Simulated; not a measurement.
# Magnetic order in a calculation of Eu

Eu, hexagonal, space group P6̄m2 (No. 187). Collinear spins, LDA+U. Red arrows stand for moments up, blue ones for moments down; the arrows' direction in space is only a way to draw them. Thin lines mark a cell that repeats in the calculation.

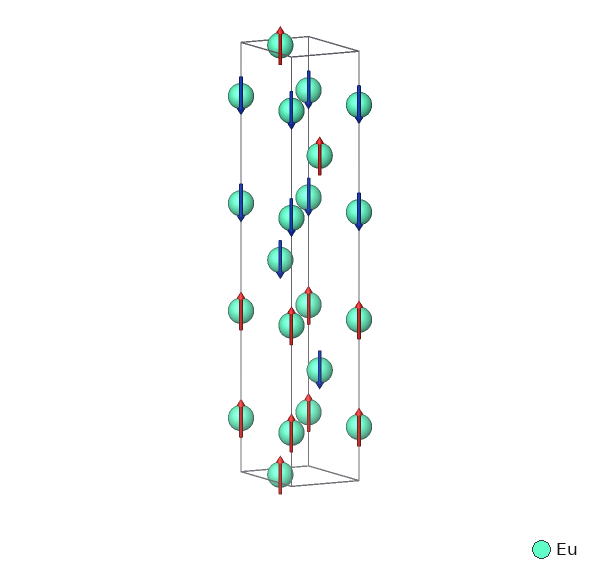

The Eu atoms carry 7.10 to 7.18 μB each, as the program attributes them to the atoms. Counted once each, as many moments point up as down, so the order is antiferromagnetic; the picture shows some atoms more than once. Whether this order is the lowest in energy takes runs of other orders to tell.

Measured cost: 73 s on 4 threads of Arm Neoverse V2, shared host (SCF, LDA+U, spin-polarised, Eu, 8 atoms, k-mesh 12×12×2, cutoff 420 eV).
